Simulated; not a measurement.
## GdNi₄B: single-point calculation (part 1 of 3)

System: GdNi₄B (P6/mmm, 36 atoms in the cell).
Method: DFT r2SCAN, scalar-relativistic, plane waves, PAW, spin-polarised.

The structure derives from a Materials Project entry. It belongs to a series of runs on one base structure; here: all 6 sites taken by Gd. Figures and captions count atoms from 1; the log counts them from 0 in places.

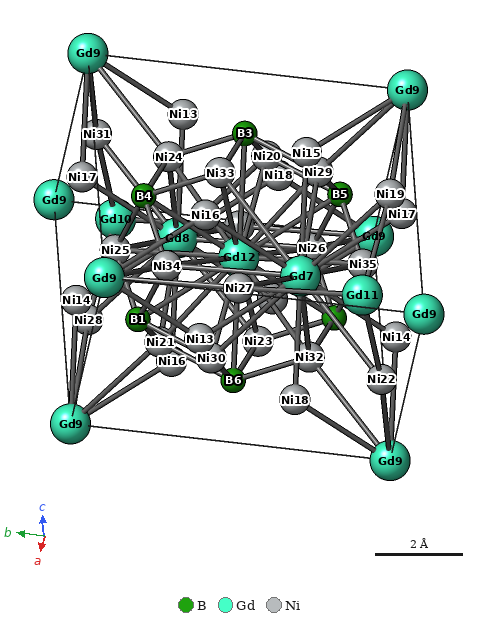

Fig. 1: The input geometry (ball-and-stick view of the cell of the calculation, seen at an oblique angle; atoms are numbered from 1 in the order of the input). An atom can appear more than once, as a periodic image.

Input file
```yaml
crystal:
  lattice:
    - [-2.4830151915, 4.3007084676, 6.88948854]
    - [-2.4830151915, -4.3007084677, 6.88948854]
    - [4.966030383, 0.0, 6.88948854]
  atoms:
    - { symbol: B, position: [0.5, 0.8333333333, 0.1666666667] }
    - { symbol: B, position: [0.8333333333, 0.1666666667, 0.5] }
    - { symbol: B, position: [0.1666666667, 0.5, 0.8333333333] }
    - { symbol: B, position: [0.1666666667, 0.8333333333, 0.5] }
    - { symbol: B, position: [0.5, 0.1666666667, 0.8333333333] }
    - { symbol: B, position: [0.8333333333, 0.5, 0.1666666667] }
    - { symbol: Gd, position: [0.3333333333, 0.3333333333, 0.3333333333], spin: 7.76 }
    - { symbol: Gd, position: [0.6666666667, 0.6666666667, 0.6666666667], spin: 7.76 }
    - { symbol: Gd, position: [0.0, 1.0, 0.0], spin: 7.76 }
    - { symbol: Gd, position: [0.8333333333, 0.8333333333, 0.8333333333], spin: 7.74 }
    - { symbol: Gd, position: [0.1666666667, 0.1666666667, 0.1666666667], spin: 7.74 }
    - { symbol: Gd, position: [0.5, 0.5, 0.5], spin: 7.74 }
    - { symbol: Ni, position: [0.3333333333, 0.6666666667, 1.0] }
    - { symbol: Ni, position: [0.6666666667, 1.0, 0.3333333333] }
    - { symbol: Ni, position: [0.0, 0.3333333333, 0.6666666667] }
    - { symbol: Ni, position: [1.0, 0.6666666667, 0.3333333333] }
    - { symbol: Ni, position: [0.3333333333, 1.0, 0.6666666667] }
    - { symbol: Ni, position: [0.6666666667, 0.3333333333, 0.0] }
    - { symbol: Ni, position: [0.0692454415, 0.0692454415, 0.5692454415] }
    - { symbol: Ni, position: [0.4025787749, 0.4025787749, 0.9025787749] }
    - { symbol: Ni, position: [0.7359121082, 0.7359121082, 0.2359121082] }
    - { symbol: Ni, position: [0.5692454415, 0.0692454415, 0.0692454415] }
    - { symbol: Ni, position: [0.9025787749, 0.4025787749, 0.4025787749] }
    - { symbol: Ni, position: [0.2359121082, 0.7359121082, 0.7359121082] }
    - { symbol: Ni, position: [0.4025787749, 0.9025787749, 0.4025787749] }
    - { symbol: Ni, position: [0.7359121082, 0.2359121082, 0.7359121082] }
    - { symbol: Ni, position: [0.0692454415, 0.5692454415, 0.0692454415] }
    - { symbol: Ni, position: [0.9307545585, 0.9307545585, 0.4307545585] }
    - { symbol: Ni, position: [0.2640878918, 0.2640878918, 0.7640878918] }
    - { symbol: Ni, position: [0.5974212251, 0.5974212251, 0.0974212251] }
    - { symbol: Ni, position: [0.4307545585, 0.9307545585, 0.9307545585] }
    - { symbol: Ni, position: [0.7640878918, 0.2640878918, 0.2640878918] }
    - { symbol: Ni, position: [0.0974212251, 0.5974212251, 0.5974212251] }
    - { symbol: Ni, position: [0.2640878918, 0.7640878918, 0.2640878918] }
    - { symbol: Ni, position: [0.5974212251, 0.0974212251, 0.5974212251] }
    - { symbol: Ni, position: [0.9307545585, 0.4307545585, 0.9307545585] }
basis:
  ecutwfc: 500
kpoints:
  mp_grid: { grid: [3, 3, 3] }
hamiltonian:
  xc: r2scan
scf:
  occupations: { method: gaussian, width: 0.05 }
  lower_state_search: "off"
output:
  forces: true
  stress: true
  eigenvalues: true
  populations: true
magnetization:
  spin_polarized: true
```

Command:
```bash
dft run input.yaml --threads 8 --pin off --max-ram 14336MiB --backend cpu --events-out ev --progress --plain --runs-dir out
```

Log
```
Gd: projections on atomic orbitals take those of the free atom [Kr 4d10] 4f7 5s2 5p6 5d1 6s2, of charge +0.00 (hamiltonian.pseudopotentials.projection_atoms); the dataset's partial waves leave at most 2.5e-4 of an orbital's norm unspanned inside its sphere
Engine: dft, aarch64-unknown-linux-gnu
Pseudopotentials: kind: paw
Pseudopotential: B, paw, valence charge 3, recommended cutoff 500 eV (meta_gga), B.paw
Pseudopotential: Gd, paw, valence charge 18, recommended cutoff 500 eV (meta_gga), Gd.paw
Pseudopotential: Ni, paw, valence charge 18, recommended cutoff 500 eV (meta_gga), Ni.paw
Functional definition: r2SCAN
  parameter k0 = 0.174
  parameter k1 = 0.065
  parameter a1 = 4.9479
  exchange = r2scan_x(k0 = k0, k1 = k1, a1 = a1)
  correlation = r2scan_c
Crystal: 36 atoms, lattice volume = 441.426 Å³
Basis set: ecut = 500 eV, 11185 PW (Γ), exchange–correlation on 256×256×256 points (64 copies of the dense FFT grid, shifted against one another)
Bands: 363, of which v1, the nominal top of the filled ones, is band 279 counted from 1 (278 counted from 0)
Symmetry: 36 space group operations
Space group: P6/mmm (ITA 191), of the structure as read, at distance tolerance 7.6e-5 Å
Magnetic group: BNS 191.233 (UNI 1463), of the structure as read, at distance tolerance 7.6e-5 Å
k-points: 6 of 27
Non-local potential: B, projectors of the file, l = 0: 2, l = 1: 2, l = 2: 1
Non-local potential: Gd, projectors of the file, l = 0: 3, l = 1: 2, l = 2: 2, l = 3: 3
Non-local potential: Ni, projectors of the file, l = 0: 3, l = 1: 2, l = 2: 3, l = 3: 1
PAW form: soft (Blöchl's): semilocal exchange-correlation on the pseudo side does not see the compensation charge
PAW frozen core: B, regenerated for the run's functional (the file was generated under x = pbe(κ = 0.804, μ = 0.2195149727645171), c = pbe(β = 0.06672455060314922))
PAW frozen core: Gd, regenerated for the run's functional (the file was generated under x = pbe(κ = 0.804, μ = 0.2195149727645171), c = pbe(β = 0.06672455060314922))
PAW frozen core: Ni, regenerated for the run's functional (the file was generated under x = pbe(κ = 0.804, μ = 0.2195149727645171), c = pbe(β = 0.06672455060314922))
PAW one-centre angular grid: B, 302 points (default); XC on 160 Gauss nodes
PAW one-centre angular grid: Gd, 2702 points (default); XC on 224 Gauss nodes
PAW one-centre angular grid: Ni, 590 points (default); XC on 160 Gauss nodes
Initial density: superposition of atomic densities (chi_scale 0.1, normalization cell, long waves kept (reshape's long-wave potential 0.00 eV rms))
Starting moments: Σ|m| = 46.5 μB on 6 of 36 sites
Initial wavefunctions: pseudopotential atomic-orbital guess
Functional: x = r2scan, c = r2scan; τ floored in thin density (d = 2e-4 eV/Å³)
SCF iter   1: F=-197294.540718 eV  HF=-197287.898901 eV  |F-HF|=6.64e0  |Δ(HF+E_count)|=         —  Δρ=1.78e-1 (↑1.54e-1 ↓1.78e-1)  dr2=2.61e1  dr2_τ=3.54e0  dr2_m=1.04e2  M=43.959 μB ∫|m|=47.434 μB  β_m=1.00  ethr=3.10e-3  ⟨swp⟩=4.4  Hψ=16940  notcnv=0  defer=33
preconditioner: auto → Kerker (q_TF=auto, 2.837 Å⁻¹)  [metal: Δε(μ)=0.013 eV  Ē_g=8.384 eV  σ=0.050 eV  W_gap=0.15  n_scr=168 (ndim 8)  ℏωp=33.3 eV  f_vac=0.000  D(μ)=18.82/eV (n_scr^D=168)]
spin=Collinear: Kerker preconditioning applied to the charge; magnetization (m = ρ↑ − ρ↓) channel mixes plain (no charge-response kernel on spin).
SCF iter   2: F=-197304.319464 eV  HF=-197263.601584 eV  |F-HF|=4.07e1  |Δ(HF+E_count)|=    2.43e1  Δρ=3.58e-2 (↑3.15e-2 ↓3.58e-2)  dr2=1.65e1  dr2_τ=3.59e-1  dr2_m=1.48e0  M=43.063 μB ∫|m|=45.220 μB  β_m=0.30  ethr=3.10e-3  ⟨swp⟩=3.0  Hψ=8736  notcnv=0  defer=658  κ⁻¹=1.0e0(r=1)
SCF iter   3: F=-197313.887306 eV  HF=-197287.973827 eV  |F-HF|=2.59e1  |Δ(HF+E_count)|=    2.44e1  Δρ=2.25e-2 (↑1.82e-2 ↓2.25e-2)  dr2=6.73e0  dr2_τ=3.96e-2  dr2_m=6.67e-1  M=43.181 μB ∫|m|=45.286 μB  β_m=0.30  ethr=2.95e-3  ⟨swp⟩=2.4  Hψ=6690  notcnv=0  defer=660  κ⁻¹=3.3e-2(r=2)
SCF iter   4: F=-197313.717681 eV  HF=-197303.587193 eV  |F-HF|=1.01e1  |Δ(HF+E_count)|=    1.56e1  Δρ=1.75e-2 (↑1.64e-2 ↓1.75e-2)  dr2=6.38e0  dr2_τ=2.12e-2  dr2_m=2.47e-1  M=43.117 μB ∫|m|=45.316 μB  β_m=0.30  ethr=1.21e-3  ⟨swp⟩=3.4  Hψ=8868  notcnv=0  defer=660  κ⁻¹=1.9e-2(r=3)
SCF iter   5: F=-197318.121579 eV  HF=-197311.768010 eV  |F-HF|=6.35e0  |Δ(HF+E_count)|=    8.18e0  Δρ=9.56e-3 (↑8.96e-3 ↓9.56e-3)  dr2=1.27e0  dr2_τ=1.40e-2  dr2_m=1.59e-1  M=43.261 μB ∫|m|=45.276 μB  β_m=1.00  ethr=1.14e-3  ⟨swp⟩=3.7  Hψ=8699  notcnv=0  defer=665  κ⁻¹=2.5e-3(r=4)
SCF iter   6: F=-197318.733840 eV  HF=-197314.614332 eV  |F-HF|=4.12e0  |Δ(HF+E_count)|=    2.85e0  Δρ=4.87e-3 (↑4.87e-3 ↓4.40e-3)  dr2=5.17e-1  dr2_τ=2.69e-3  dr2_m=1.86e-3  M=43.208 μB ∫|m|=45.031 μB  β_m=0.30  ethr=2.27e-4  ⟨swp⟩=3.2  Hψ=7035  notcnv=0  defer=666  κ⁻¹=2.9e-4(r=5)
SCF iter   7: F=-197319.067316 eV  HF=-197317.026194 eV  |F-HF|=2.04e0  |Δ(HF+E_count)|=    2.41e0  Δρ=6.22e-3 (↑5.61e-3 ↓6.22e-3)  dr2=4.42e-1  dr2_τ=5.44e-3  dr2_m=5.91e-3  M=43.132 μB ∫|m|=45.040 μB  β_m=0.30  ethr=9.27e-5  ⟨swp⟩=4.4  Hψ=10391  notcnv=0  defer=673  κ⁻¹=4.7e-6(r=6)
SCF iter   8: F=-197319.321965 eV  HF=-197318.191761 eV  |F-HF|=1.13e0  |Δ(HF+E_count)|=    1.17e0  Δρ=2.97e-3 (↑1.97e-3 ↓2.97e-3)  dr2=6.03e-2  dr2_τ=2.02e-3  dr2_m=6.19e-3  M=43.140 μB ∫|m|=44.980 μB  β_m=1.00  ethr=7.93e-5  ⟨swp⟩=3.7  Hψ=6672  notcnv=0  defer=671  κ⁻¹=2.4e-6(r=7)
SCF iter   9: F=-197319.385989 eV  HF=-197318.861829 eV  |F-HF|=5.24e-1  |Δ(HF+E_count)|=   6.70e-1  Δρ=1.26e-3 (↑9.44e-4 ↓1.26e-3)  dr2=1.63e-2  dr2_τ=1.05e-3  dr2_m=5.74e-4  M=43.130 μB ∫|m|=44.924 μB  β_m=1.00  ethr=1.08e-5  ⟨swp⟩=3.1  Hψ=7492  notcnv=0  defer=670  κ⁻¹=1.1e-6(r=8)
SCF iter  10: F=-197319.397934 eV  HF=-197319.143001 eV  |F-HF|=2.55e-1  |Δ(HF+E_count)|=   2.81e-1  Δρ=1.39e-3 (↑1.39e-3 ↓1.20e-3)  dr2=2.44e-2  dr2_τ=3.80e-4  dr2_m=2.49e-4  M=43.144 μB ∫|m|=44.904 μB  β_m=1.00  ethr=2.92e-6  ⟨swp⟩=3.2  Hψ=7133  notcnv=0  defer=670  κ⁻¹=1.8e-6(r=8)
SCF iter  11: F=-197319.418229 eV  HF=-197319.285564 eV  |F-HF|=1.33e-1  |Δ(HF+E_count)|=   1.43e-1  Δρ=7.20e-4 (↑7.20e-4 ↓6.09e-4)  dr2=5.49e-3  dr2_τ=1.40e-4  dr2_m=2.33e-4  M=43.145 μB ∫|m|=44.908 μB  β_m=1.20  ethr=2.92e-6  ⟨swp⟩=2.6  Hψ=6696  notcnv=0  defer=671
Mixer restart at iter 11: flushing history
spin-set hold released at iteration 11 (site moments contracting): the magnetisation degrees of freedom join the quasi-Newton model from the next iteration; the mixer history was flushed
SCF iter  12: F=-197319.425895 eV  HF=-197319.360383 eV  |F-HF|=6.55e-2  |Δ(HF+E_count)|=   7.48e-2  Δρ=2.92e-4 (↑2.92e-4 ↓1.84e-4)  dr2=7.32e-4  dr2_τ=7.41e-5  dr2_m=5.53e-5  M=43.145 μB ∫|m|=44.907 μB  β_m=1.20  ethr=9.84e-7  ⟨swp⟩=2.0  Hψ=6625  notcnv=0  defer=671  κ⁻¹=1.0e0(r=1)
SCF iter  13: F=-197319.427690 eV  HF=-197319.402584 eV  |F-HF|=2.51e-2  |Δ(HF+E_count)|=   4.22e-2  Δρ=3.12e-4 (↑3.12e-4 ↓2.66e-4)  dr2=1.35e-3  dr2_τ=2.36e-5  dr2_m=2.35e-5  M=43.147 μB ∫|m|=44.902 μB  β_m=1.20  ethr=1.31e-7  ⟨swp⟩=2.4  Hψ=7469  notcnv=0  defer=667  κ⁻¹=1.8e-1(r=2)
SCF iter  14: F=-197319.429370 eV  HF=-197319.422585 eV  |F-HF|=6.78e-3  |Δ(HF+E_count)|=   2.00e-2  Δρ=1.76e-4 (↑1.76e-4 ↓1.24e-4)  dr2=4.23e-4  dr2_τ=5.61e-6  dr2_m=9.65e-6  M=43.147 μB ∫|m|=44.899 μB  β_m=1.20  ethr=1.31e-7  ⟨swp⟩=2.2  Hψ=6337  notcnv=0  defer=667  κ⁻¹=6.8e-3(r=3)
SCF iter  15: F=-197319.429897 eV  HF=-197319.429894 eV  |F-HF|=2.94e-6  |Δ(HF+E_count)|=   7.31e-3  Δρ=7.45e-5 (↑7.45e-5 ↓5.81e-5)  dr2=8.72e-5  dr2_τ=8.54e-7  dr2_m=9.02e-7  M=43.149 μB ∫|m|=44.896 μB  β_m=1.20  ethr=7.58e-8  ⟨swp⟩=3.0  Hψ=7215  notcnv=0  defer=667  κ⁻¹=4.0e-3(r=4)
SCF iter  16: F=-197319.430349 eV  HF=-197319.429653 eV  |F-HF|=6.96e-4  |Δ(HF+E_count)|=   2.42e-4  Δρ=7.41e-5 (↑7.41e-5 ↓7.15e-5)  dr2=7.60e-5  dr2_τ=1.14e-6  dr2_m=7.04e-7  M=43.149 μB ∫|m|=44.896 μB  β_m=1.20  ethr=1.56e-8  ⟨swp⟩=2.0  Hψ=6581  notcnv=0  defer=667  κ⁻¹=1.1e-4(r=5)
SCF iter  17: F=-197319.430435 eV  HF=-197319.430347 eV  |F-HF|=8.81e-5  |Δ(HF+E_count)|=   6.95e-4  Δρ=5.39e-5 (↑5.39e-5 ↓4.84e-5)  dr2=2.96e-5  dr2_τ=3.89e-7  dr2_m=5.41e-7  M=43.150 μB ∫|m|=44.895 μB  β_m=1.20  ethr=1.36e-8  ⟨swp⟩=2.0  Hψ=6715  notcnv=0  defer=667  κ⁻¹=6.1e-5(r=6)
SCF iter  18: F=-197319.430447 eV  HF=-197319.430390 eV  |F-HF|=5.73e-5  |Δ(HF+E_count)|=   4.25e-5  Δρ=1.99e-5 (↑1.46e-5 ↓1.99e-5)  dr2=3.90e-6  dr2_τ=8.78e-8  dr2_m=6.14e-8  M=43.150 μB ∫|m|=44.895 μB  β_m=1.20  ethr=5.31e-9  ⟨swp⟩=2.5  Hψ=6748  notcnv=0  defer=667  κ⁻¹=5.9e-5(r=7)
SCF iter  19: F=-197319.430451 eV  HF=-197319.430407 eV  |F-HF|=4.45e-5  |Δ(HF+E_count)|=   1.68e-5  Δρ=1.92e-5 (↑1.92e-5 ↓1.65e-5)  dr2=4.01e-6  dr2_τ=3.67e-8  dr2_m=7.25e-8  M=43.150 μB ∫|m|=44.894 μB  β_m=1.20  ethr=6.99e-10  ⟨swp⟩=3.0  Hψ=6854  notcnv=0  defer=667  κ⁻¹=2.8e-5(r=8)
SCF iter  20: F=-197319.430454 eV  HF=-197319.430430 eV  |F-HF|=2.37e-5  |Δ(HF+E_count)|=   2.36e-5  Δρ=6.16e-6 (↑6.16e-6 ↓3.97e-6)  dr2=2.24e-7  dr2_τ=2.61e-8  dr2_m=3.11e-8  M=43.150 μB ∫|m|=44.894 μB  β_m=1.20  ethr=6.99e-10  ⟨swp⟩=2.0  Hψ=6389  notcnv=0  defer=667  κ⁻¹=1.4e-5(r=8)
SCF iter  21: F=-197319.430455 eV  HF=-197319.430455 eV  |F-HF|=2.78e-7  |Δ(HF+E_count)|=   2.53e-5  Δρ=6.54e-6 (↑6.54e-6 ↓6.00e-6)  dr2=4.90e-7  dr2_τ=1.62e-9  dr2_m=4.86e-9  M=43.150 μB ∫|m|=44.894 μB  β_m=1.20  ethr=1.79e-11  ⟨swp⟩=12.9  Hψ=24438  notcnv=0  κ⁻¹=1.9e-5(r=8)
SCF iter  22: F=-197319.430455 eV  HF=-197319.430455 eV  |F-HF|=1.62e-7  |Δ(HF+E_count)|=   2.39e-7  Δρ=1.32e-6 (↑1.32e-6 ↓1.01e-6)  dr2=2.37e-8  dr2_τ=2.49e-10  dr2_m=1.13e-9  M=43.150 μB ∫|m|=44.895 μB  β_m=1.20  ethr=1.79e-11  ⟨swp⟩=3.5  Hψ=14854  notcnv=0  κ⁻¹=1.5e-5(r=8)
SCF iter  23: F=-197319.430455 eV  HF=-197319.430455 eV  |F-HF|=2.38e-8  |Δ(HF+E_count)|=   1.60e-7  Δρ=1.92e-6 (↑1.92e-6 ↓1.39e-6)  dr2=3.56e-8  dr2_τ=8.91e-11  dr2_m=1.31e-9  M=43.150 μB ∫|m|=44.895 μB  β_m=1.20  ethr=4.24e-12  ⟨swp⟩=4.0  Hψ=11114  notcnv=0  κ⁻¹=2.7e-5(r=8)
SCF iter  24: F=-197319.430455 eV  HF=-197319.430455 eV  |F-HF|=3.82e-8  |Δ(HF+E_count)|=  6.40e-10  Δρ=1.04e-6 (↑1.04e-6 ↓5.58e-7)  dr2=7.80e-9  dr2_τ=9.18e-11  dr2_m=8.77e-10  M=43.149 μB ∫|m|=44.895 μB  ethr=4.24e-12  ⟨swp⟩=3.5  Hψ=10846  notcnv=0
SCF 1 converged in 24 iterations: F = -197319.430455 eV  dr2 = 7.80e-9
  greatest PAW one-centre occupation: 1.001 electrons in one spin orbital (limit 2), on the Ni atom at site 17 (counted from 0), in its partial waves of l = 1
```

Cost: the r2SCAN single point behind this (36 atoms in its input) took 2.6 min (wall time) on 8 threads of Arm Neoverse V1, with a peak memory of 7.5 GiB. The host was shared, so the time is rough. The program was a development build.
